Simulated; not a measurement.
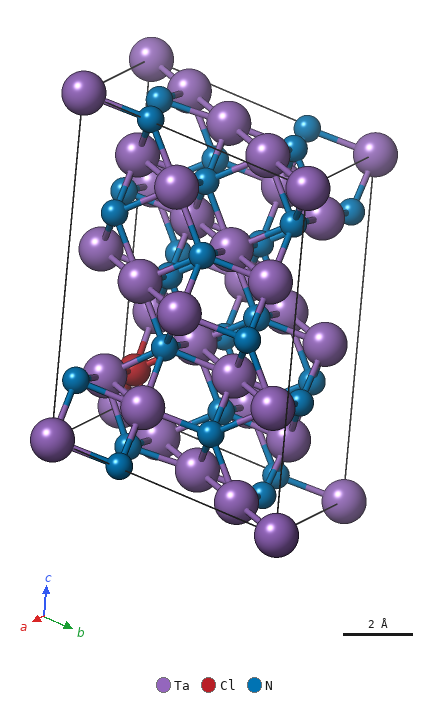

**Figure 1.** The input geometry (ball-and-stick view of the cell of the calculation, seen slightly off an axis). An atom can appear more than once, as a periodic image. Near neighbours in the periodic cell (some may lie outside the picture): Ta has 1 Cl at 2.10 to 2.18 Å, 5 N at 2.07 to 2.26 Å and 2 Ta at 2.40 to 2.52 Å; Ta has 6 N at 2.05 to 2.21 Å and 2 Ta at 2.40 to 2.51 Å; Cl has 6 Ta at 2.10 to 2.18 Å; N has 6 Ta at 2.05 to 2.26 Å.

# Geometry relaxation, with input and output: Ta₂₄N₂₃Cl (part 1 of 4)

System: Ta₂₄N₂₃Cl (defect cell, 48 atoms in the cell).
Method: DFT PBE, scalar-relativistic, plane waves, PAW, spin-polarised.

The structure derives from an entry of the Crystallography Open Database.

## Input file
```yaml
crystal:
  lattice:
    - [-4.572, 2.639645, 4.918]
    - [4.572, -2.639645, 4.918]
    - [4.572, 7.918936, -4.918]
  atoms:
    - { symbol: Ta, position: [0.0031474461, 0.005185026, -0.0001000486], spin: 0.5 }
    - { symbol: Ta, position: [0.5, 0.5, 0.0] }
    - { symbol: Ta, position: [0.32944265, 0.8330210512, 0.1620890156], spin: 0.5 }
    - { symbol: Ta, position: [0.833333, 0.333333, 0.166667] }
    - { symbol: Ta, position: [0.666667, 0.666667, 0.333333] }
    - { symbol: Ta, position: [0.1583538719, 0.1617542235, 0.3309725912], spin: 0.5 }
    - { symbol: Ta, position: [0.0, 0.5, 0.5] }
    - { symbol: Ta, position: [0.5, 0.0, 0.5] }
    - { symbol: Ta, position: [0.333333, 0.333333, 0.666667] }
    - { symbol: Ta, position: [0.833333, 0.833333, 0.666667] }
    - { symbol: Ta, position: [0.666667, 0.166667, 0.833333] }
    - { symbol: Ta, position: [0.166667, 0.666667, 0.833333] }
    - { symbol: Ta, position: [0.2533756251, 0.2494709472, 9.62809e-05], spin: 0.5 }
    - { symbol: Ta, position: [0.75, 0.75, 0.0] }
    - { symbol: Ta, position: [0.5903859646, 0.0904125516, 0.1681428439], spin: 0.5 }
    - { symbol: Ta, position: [0.083333, 0.583333, 0.166667] }
    - { symbol: Ta, position: [0.916667, 0.916667, 0.333333] }
    - { symbol: Ta, position: [0.4077832849, 0.4156759618, 0.334758264], spin: 0.5 }
    - { symbol: Ta, position: [0.25, 0.75, 0.5] }
    - { symbol: Ta, position: [0.75, 0.25, 0.5] }
    - { symbol: Ta, position: [0.583333, 0.583333, 0.666667] }
    - { symbol: Ta, position: [0.083333, 0.083333, 0.666667] }
    - { symbol: Ta, position: [0.916667, 0.416667, 0.833333] }
    - { symbol: Ta, position: [0.416667, 0.916667, 0.833333] }
    - { symbol: Cl, position: [0.2940359635, 0.1331509404, 0.167989694], spin: 0.5 }
    - { symbol: "N", position: [0.791666, 0.625, 0.166667] }
    - { symbol: "N", position: [0.6326466884, 0.9528886868, 0.331758873] }
    - { symbol: "N", position: [0.1260790923, 0.4599680812, 0.3374827787] }
    - { symbol: "N", position: [0.958333, 0.791667, 0.5] }
    - { symbol: "N", position: [0.4620066512, 0.2924445356, 0.4995760295] }
    - { symbol: "N", position: [0.291666, 0.625, 0.666667] }
    - { symbol: "N", position: [0.791666, 0.125, 0.666667] }
    - { symbol: "N", position: [0.625, 0.458334, 0.833333] }
    - { symbol: "N", position: [0.1260481935, 0.9574105617, 0.8341454522] }
    - { symbol: "N", position: [0.9582848528, 0.2901599761, -0.0018572657] }
    - { symbol: "N", position: [0.4565294532, 0.7782664138, -0.0004059836] }
    - { symbol: "N", position: [0.372938293, 0.544488863, 0.1691616417] }
    - { symbol: "N", position: [0.8759386139, 0.0473865479, 0.1709156621] }
    - { symbol: "N", position: [0.7068032, 0.3688011712, 0.3373205594] }
    - { symbol: "N", position: [0.2075129753, 0.8769575718, 0.3300955773] }
    - { symbol: "N", position: [0.041667, 0.208333, 0.5] }
    - { symbol: "N", position: [0.541667, 0.708333, 0.5] }
    - { symbol: "N", position: [0.375, 0.041666, 0.666667] }
    - { symbol: "N", position: [0.875, 0.541666, 0.666667] }
    - { symbol: "N", position: [0.708334, 0.875, 0.833333] }
    - { symbol: "N", position: [0.208334, 0.375, 0.833333] }
    - { symbol: "N", position: [0.0438341353, 0.7135524111, -0.0010462454] }
    - { symbol: "N", position: [0.5449198106, 0.2053911775, -0.0087160274] }
magnetization:
  spin_polarized: true
basis:
  ecutwfc: 420
  fft_grid_basis: typed
kpoints:
  mp_grid: { grid: [2, 2, 2] }
hamiltonian:
  xc: pbe
  pseudopotentials: { kind: paw }
scf:
  occupations: { method: gaussian, width: 0.05 }
output:
  forces: true
  stress: false
  eigenvalues: false
  bader: false
  write_density: false
  volumetric_format: npy
  populations: true
relax:
  adjacent_minimum: "off"
  max_steps: 30
  f_tol: 0.05
```

Hardware: 8 threads of Arm Neoverse V2, 24 GiB of memory available, shared host.

Run as:
```bash
dft run input.yaml --threads 8 --pin off --max-ram 16384MiB --backend cpu --events-out ev --progress --plain --runs-dir out
```

## The program's output
```
settings of this run that can trade accuracy for cost: output.eigenvalues: false. Do not mix this run's numbers with those of runs without the same settings; the input reference describes each key
Engine: dft, aarch64-unknown-linux-gnu
Pseudopotentials: kind: paw
Pseudopotential: Ta, paw, valence charge 13, recommended cutoff 420 eV (normal), Ta.paw
Pseudopotential: Cl, paw, valence charge 7, recommended cutoff 420 eV (normal), Cl.paw
Pseudopotential: N, paw, valence charge 5, recommended cutoff 420 eV (normal), N.paw
Functional definition: PBE
  parameter kappa = 0.804
  parameter beta = 0.06672455060314922
  exchange = pbe_x(kappa = kappa, mu = beta*pi^2/3)
  correlation = pbe_c(beta = beta)
Crystal: 48 atoms, lattice volume = 474.821 Å³
Basis set: ecut = 420 eV, 9315 PW (Γ), exchange–correlation on 100×100×144 points (8 copies of the dense FFT grid, shifted against one another)
Bands: 267, of which v1, the nominal top of the filled ones, is band 217 counted from 1 (216 counted from 0)
Symmetry: 1 space group operations
Space group: P1 (ITA 1), of the structure as read, at distance tolerance 7.8e-5 Å
Magnetic group: BNS 1.1 (UNI 1), of the structure as read, at distance tolerance 7.8e-5 Å
k-points: 8
Non-local potential: Ta, projectors of the file, l = 0: 3, l = 1: 2, l = 2: 2, l = 3: 1
Non-local potential: Cl, projectors of the file, l = 0: 2, l = 1: 2, l = 2: 2
Non-local potential: N, projectors of the file, l = 0: 2, l = 1: 2, l = 2: 1
PAW form: soft (Blöchl's): semilocal exchange-correlation on the pseudo side does not see the compensation charge
PAW one-centre angular grid: Ta, 590 points (default); XC on 64 Gauss nodes
PAW one-centre angular grid: Cl, 110 points (default); XC on 64 Gauss nodes
PAW one-centre angular grid: N, 110 points (default); XC on 64 Gauss nodes
Initial density: superposition of atomic densities (chi_scale 0.1, normalization cell, long waves kept (reshape's long-wave potential 0.07 eV rms))
Starting moments: Σ|m| = 3.5 μB on 7 of 48 sites
Initial wavefunctions: pseudopotential atomic-orbital guess
Functional: x = pbe(κ = 0.804, μ = 0.2195149727645171), c = pbe(β = 0.06672455060314922)
SCF iter   1: F=—  HF=-248292.161214 eV  |F-HF|=—  |Δ(HF+E_count)|=         —  Δρ=3.91e-2 (↑3.91e-2 ↓3.59e-2)  dr2=5.01e1  dr2_m=1.61e-1  M=0.947 μB ∫|m|=1.518 μB  β_m=0.30  ethr=3.10e-3  ⟨swp⟩=6.0  Hψ=16029  notcnv=0  defer=202
Mixer restart at iter 1: flushing history
preconditioner: auto → Kerker (q_TF=auto, 2.688 Å⁻¹)  [metal: Δε(μ)=0.039 eV  Ē_g=10.458 eV  σ=0.050 eV  W_gap=0.37  n_scr=154 (ndim 8)  ℏωp=26.5 eV  f_vac=0.000  D(μ)=17.75/eV (n_scr^D=134)]
spin=Collinear: Kerker preconditioning applied to the charge; magnetization (m = ρ↑ − ρ↓) channel mixes plain (no charge-response kernel on spin).
SCF iter   2: F=—  HF=-248287.597785 eV  |F-HF|=—  |Δ(HF+E_count)|=    4.56e0  Δρ=2.65e-2 (↑2.65e-2 ↓2.45e-2)  dr2=2.17e1  dr2_m=8.56e-2  M=0.976 μB ∫|m|=1.398 μB  β_m=0.57  ethr=3.10e-3  ⟨swp⟩=2.0  Hψ=5730  notcnv=0  defer=611
SCF iter   3: F=—  HF=-248287.148100 eV  |F-HF|=—  |Δ(HF+E_count)|=   4.50e-1  Δρ=8.67e-3 (↑7.21e-3 ↓8.67e-3)  dr2=2.00e0  dr2_m=1.27e-2  M=0.727 μB ∫|m|=0.832 μB  β_m=0.69  ethr=3.10e-3  ⟨swp⟩=2.6  Hψ=6426  notcnv=0  defer=636
SCF iter   4: F=—  HF=-248287.737734 eV  |F-HF|=—  |Δ(HF+E_count)|=   5.90e-1  Δρ=5.26e-3 (↑4.03e-3 ↓5.26e-3)  dr2=1.05e0  dr2_m=5.08e-3  M=0.544 μB ∫|m|=0.609 μB  β_m=0.84  ethr=4.61e-4  ⟨swp⟩=2.3  Hψ=5048  notcnv=0  defer=648
SCF iter   5: F=—  HF=-248287.673466 eV  |F-HF|=—  |Δ(HF+E_count)|=   6.43e-2  Δρ=1.66e-3 (↑1.66e-3 ↓1.38e-3)  dr2=1.20e-1  dr2_m=3.71e-4  M=0.255 μB ∫|m|=0.268 μB  β_m=0.92  ethr=2.41e-4  ⟨swp⟩=3.0  Hψ=6068  notcnv=0  defer=648
SCF iter   6: F=—  HF=-248287.706635 eV  |F-HF|=—  |Δ(HF+E_count)|=         —  Δρ=9.16e-4 (↑9.16e-4 ↓6.20e-4)  dr2=4.53e-2  dr2_m=3.89e-4  M=0.140 μB ∫|m|=0.147 μB  β_m=0.92  ethr=2.77e-5  ⟨swp⟩=2.1  Hψ=5095  notcnv=0  defer=647
SCF iter   7: F=—  HF=-248287.705191 eV  |F-HF|=—  |Δ(HF+E_count)|=   1.44e-3  Δρ=2.63e-4 (↑2.57e-4 ↓2.63e-4)  dr2=1.49e-3  dr2_m=8.98e-5  M=0.089 μB ∫|m|=0.092 μB  β_m=0.95  ethr=1.04e-5  ⟨swp⟩=2.0  Hψ=4860  notcnv=0  defer=647
SCF iter   8: F=—  HF=-248287.705338 eV  |F-HF|=—  |Δ(HF+E_count)|=   1.47e-4  Δρ=1.29e-4 (↑1.29e-4 ↓1.25e-4)  dr2=5.33e-4  dr2_m=1.93e-5  M=0.054 μB ∫|m|=0.056 μB  β_m=0.97  ethr=3.44e-7  ⟨swp⟩=2.0  Hψ=6216  notcnv=0  defer=647
SCF iter   9: F=—  HF=-248287.705345 eV  |F-HF|=—  |Δ(HF+E_count)|=   7.34e-6  Δρ=4.43e-5 (↑4.03e-5 ↓4.43e-5)  dr2=2.77e-5  dr2_m=4.04e-6  M=0.029 μB ∫|m|=0.030 μB  β_m=0.99  ethr=1.23e-7  ⟨swp⟩=2.3  Hψ=6002  notcnv=0  defer=647
SCF iter  10: F=—  HF=-248287.705354 eV  |F-HF|=—  |Δ(HF+E_count)|=   8.61e-6  Δρ=1.97e-5 (↑1.97e-5 ↓1.96e-5)  dr2=6.22e-6  dr2_m=9.32e-7  M=0.015 μB ∫|m|=0.016 μB  β_m=0.95  ethr=6.39e-9  ⟨swp⟩=2.0  Hψ=6163  notcnv=0  defer=647
SCF iter  11: F=—  HF=-248287.705355 eV  |F-HF|=—  |Δ(HF+E_count)|=   1.55e-6  Δρ=9.74e-6 (↑8.92e-6 ↓9.74e-6)  dr2=1.53e-6  dr2_m=2.95e-7  M=0.009 μB ∫|m|=0.009 μB  β_m=0.98  ethr=1.43e-9  ⟨swp⟩=1.0  Hψ=10499  notcnv=0
SCF iter  12: F=-248287.705355 eV  HF=-248287.705356 eV  |F-HF|=8.04e-7  |Δ(HF+E_count)|=   7.32e-7  Δρ=5.53e-6 (↑5.53e-6 ↓5.01e-6)  dr2=9.26e-7  dr2_m=5.62e-8  M=0.004 μB ∫|m|=0.004 μB  ethr=3.52e-10  ⟨swp⟩=2.1  Hψ=7604  notcnv=0
WARN: the starting moments were not kept: the SCF closed with an absolute magnetisation of 4.1e-3 μB, where they sum to 3.5 μB in size (7 sites). That is at most 0.1 of that sum. Measured as dr2_m measures the in/out step, that magnetisation stands 1.8e-7 eV from none, at or under the dr2_threshold of 6.3e-5 eV: it is no larger than a step whose dr2_m would equal this threshold. The system may hold no moment; this SCF shows only that its start led to no more than that. To try another start: raise the starting moments (crystal.atoms[].spin, magnetization.per_species, magnetization.initial_magnetization, or on a non-collinear deck that types none of these the spinor_matrix: blocks that start its atoms; where the total moment is fixed, keep their sum and leave initial_magnetization as it is; typed ones take the place of any that the run laid by itself, positive ones on a crystal's lanthanoids without a Hubbard term where scf.initial_density.shell_occupations: [] is typed) or, if the notice of its spin-set hold's release reads "site moments contracting" or "site moments show no strong build", lengthen the hold (scf.mixing.spin_hold: { on: { confirm: 4 } }). Each may lead to a state that holds a moment. A second SCF, from the converged charge density, with the starting moments and any scf.initial_density.shell_occupations laid on it anew, would have followed, and was not run: the deck does not ask for one (magnetization.retry_lost_moments is false, the default). To let it run, set magnetization.retry_lost_moments: true and run the deck again, where that key's refused combinations let it; where memory then withholds it, that run's warning says so.
SCF 1 converged in 12 iterations: F = -248287.705355 eV  dr2 = 9.26e-7
  greatest PAW one-centre occupation: 0.999 electrons in one spin orbital (limit 2), on the Ta atom at site 17 (counted from 0), in its partial waves of l = 0
relax step   1: F+E_penalty+E_count = -248287.70535531 eV  Δ(F+E_penalty+E_count) = +0.000e0 eV  max|allowed force component| = 4.273e0 eV/Å  Δτ_max = 0.0000 Å  (12 SCF iters, dr2 threshold 6.25e-5 eV, accepted)
Initial density: handed on by an earlier stage of this run
Starting moments: Σ|m| = 3.5 μB on 7 of 48 sites; this step starts from the density that it was given
Initial wavefunctions: those handed on with the density
iter 1 solved again at ethr=1.28e-3 eV; its pass at ethr=3.10e-3 eV (dr2=5.57e0 eV) is discarded
SCF iter   1: F=—  HF=-248289.714192 eV  |F-HF|=—  |Δ(HF+E_count)|=         —  Δρ=8.03e-3 (↑7.06e-3 ↓8.03e-3)  dr2=5.40e0  dr2_m=1.11e-2  M=-0.018 μB ∫|m|=0.065 μB  β_m=0.30  ethr=1.28e-3  ⟨swp⟩=1.2  Hψ=12895  notcnv=0  defer=630
preconditioner: auto → Kerker (q_TF=auto, 2.688 Å⁻¹)  [metal: Δε(μ)=0.013 eV  Ē_g=10.172 eV  σ=0.050 eV  W_gap=0.14  n_scr=154 (ndim 8)  ℏωp=26.5 eV  f_vac=0.000  D(μ)=37.75/eV (n_scr^D=436)]
spin=Collinear: Kerker preconditioning applied to the charge; magnetization (m = ρ↑ − ρ↓) channel mixes plain (no charge-response kernel on spin).
SCF iter   2: F=—  HF=-248289.587680 eV  |F-HF|=—  |Δ(HF+E_count)|=   1.27e-1  Δρ=5.79e-3 (↑5.04e-3 ↓5.79e-3)  dr2=2.95e0  dr2_m=5.88e-3  M=-0.015 μB ∫|m|=0.050 μB  β_m=0.65  ethr=1.24e-3  ⟨swp⟩=1.2  Hψ=4276  notcnv=0  defer=630
SCF iter   3: F=—  HF=-248289.244899 eV  |F-HF|=—  |Δ(HF+E_count)|=   3.43e-1  Δρ=1.12e-3 (↑1.09e-3 ↓1.12e-3)  dr2=7.61e-2  dr2_m=1.19e-5  M=-0.005 μB ∫|m|=0.009 μB  β_m=0.67  ethr=6.80e-4  ⟨swp⟩=3.1  Hψ=6488  notcnv=0  defer=630
SCF iter   4: F=—  HF=-248289.258036 eV  |F-HF|=—  |Δ(HF+E_count)|=   1.31e-2  Δρ=7.34e-4 (↑7.34e-4 ↓7.33e-4)  dr2=2.47e-2  dr2_m=7.11e-6  M=-0.003 μB ∫|m|=0.004 μB  β_m=0.84  ethr=1.75e-5  ⟨swp⟩=2.0  Hψ=6038  notcnv=0  defer=630
SCF iter   5: F=—  HF=-248289.263664 eV  |F-HF|=—  |Δ(HF+E_count)|=   5.63e-3  Δρ=2.55e-4 (↑2.53e-4 ↓2.55e-4)  dr2=3.59e-3  dr2_m=6.80e-7  M=-0.001 μB ∫|m|=0.002 μB  β_m=0.85  ethr=5.70e-6  ⟨swp⟩=2.0  Hψ=6240  notcnv=0  defer=630
SCF iter   6: F=—  HF=-248289.263542 eV  |F-HF|=—  |Δ(HF+E_count)|=   1.21e-4  Δρ=1.30e-4 (↑1.28e-4 ↓1.30e-4)  dr2=1.29e-3  dr2_m=5.61e-8  M=-0.001 μB ∫|m|=0.001 μB  β_m=0.82  ethr=8.28e-7  ⟨swp⟩=2.0  Hψ=5447  notcnv=0  defer=630
SCF iter   7: F=—  HF=-248289.263592 eV  |F-HF|=—  |Δ(HF+E_count)|=   4.97e-5  Δρ=5.66e-5 (↑5.60e-5 ↓5.66e-5)  dr2=3.42e-4  dr2_m=3.93e-8  M=-0.000 μB ∫|m|=0.001 μB  β_m=0.91  ethr=2.98e-7  ⟨swp⟩=2.0  Hψ=4880  notcnv=0  defer=630
SCF iter   8: F=—  HF=-248289.263587 eV  |F-HF|=—  |Δ(HF+E_count)|=   4.45e-6  Δρ=2.06e-5 (↑2.06e-5 ↓2.06e-5)  dr2=1.41e-5  dr2_m=3.89e-10  M=-0.000 μB ∫|m|=0.000 μB  β_m=0.87  ethr=7.87e-8  ⟨swp⟩=2.0  Hψ=5200  notcnv=0  defer=630
SCF iter   9: F=-248289.263583 eV  HF=-248289.263588 eV  |F-HF|=4.57e-6  |Δ(HF+E_count)|=   1.16e-7  Δρ=1.07e-5 (↑1.06e-5 ↓1.07e-5)  dr2=5.31e-6  dr2_m=1.44e-10  M=-0.000 μB ∫|m|=0.000 μB  ethr=3.24e-9  ⟨swp⟩=1.0  Hψ=10554  notcnv=0
the starting moments were not kept: the SCF closed with an absolute magnetisation of 1.4e-4 μB, where they sum to 3.5 μB in size (7 sites). That is at most 0.1 of that sum. Measured as dr2_m measures the in/out step, that magnetisation stands 2.2e-10 eV from none, at or under the dr2_threshold of 1.0e-4 eV: it is no larger than a step whose dr2_m would equal this threshold.
SCF 2 converged in 9 iterations: F = -248289.263583 eV  dr2 = 5.31e-6
  greatest PAW one-centre occupation: 0.999 electrons in one spin orbital (limit 2), on the Ta atom at site 5 (counted from 0), in its partial waves of l = 0
relax step   2: F+E_penalty+E_count = -248289.26358304 eV  Δ(F+E_penalty+E_count) = -1.558e0 eV  max|allowed force component| = 1.184e0 eV/Å  Δτ_max = 0.1415 Å  (9 SCF iters, dr2 threshold 1.00e-4 eV, accepted)
[... from here on the SCF iterations and repeated set-up lines of each step are left out, up to the last step ...]
SCF 3 converged in 9 iterations: F = -248290.559940 eV  dr2 = 1.44e-5
relax step   3: F+E_penalty+E_count = -248290.55993965 eV  Δ(F+E_penalty+E_count) = -1.296e0 eV  max|allowed force component| = 9.785e-1 eV/Å  Δτ_max = 0.2000 Å  (9 SCF iters, dr2 threshold 8.76e-5 eV, accepted)
SCF 4 converged in 9 iterations: F = -248291.422705 eV  dr2 = 9.68e-6
relax step   4: F+E_penalty+E_count = -248291.42270527 eV  Δ(F+E_penalty+E_count) = -8.628e-1 eV  max|allowed force component| = 1.445e0 eV/Å  Δτ_max = 0.1952 Å  (9 SCF iters, dr2 threshold 7.35e-5 eV, accepted)
SCF 5 converged in 8 iterations: F = -248292.311699 eV  dr2 = 5.12e-6
relax step   5: F+E_penalty+E_count = -248292.31169885 eV  Δ(F+E_penalty+E_count) = -8.890e-1 eV  max|allowed force component| = 2.968e0 eV/Å  Δτ_max = 0.1292 Å  (8 SCF iters, dr2 threshold 1.00e-4 eV, accepted)
SCF 6 converged in 10 iterations: F = -248293.373923 eV  dr2 = 1.66e-5
relax step   6: F+E_penalty+E_count = -248293.37392344 eV  Δ(F+E_penalty+E_count) = -1.062e0 eV  max|allowed force component| = 2.356e0 eV/Å  Δτ_max = 0.1554 Å  (10 SCF iters, dr2 threshold 1.00e-4 eV, accepted)
SCF 7 converged in 9 iterations: F = -248295.112896 eV  dr2 = 5.26e-6
relax step   7: F+E_penalty+E_count = -248295.11289597 eV  Δ(F+E_penalty+E_count) = -1.739e0 eV  max|allowed force component| = 1.596e0 eV/Å  Δτ_max = 0.2000 Å  (9 SCF iters, dr2 threshold 1.00e-4 eV, accepted)
SCF 8 converged in 9 iterations: F = -248295.711461 eV  dr2 = 3.51e-6
relax step   8: F+E_penalty+E_count = -248295.71146086 eV  Δ(F+E_penalty+E_count) = -5.986e-1 eV  max|allowed force component| = 2.816e0 eV/Å  Δτ_max = 0.1928 Å  (9 SCF iters, dr2 threshold 1.00e-4 eV, accepted)
SCF 9 converged in 8 iterations: F = -248295.996625 eV  dr2 = 4.31e-6
```

Cost: the run behind this (48 atoms in its input) took 6 min of wall time on 8 threads of Arm Neoverse V2. The machine was shared with other jobs. The program was a development build.
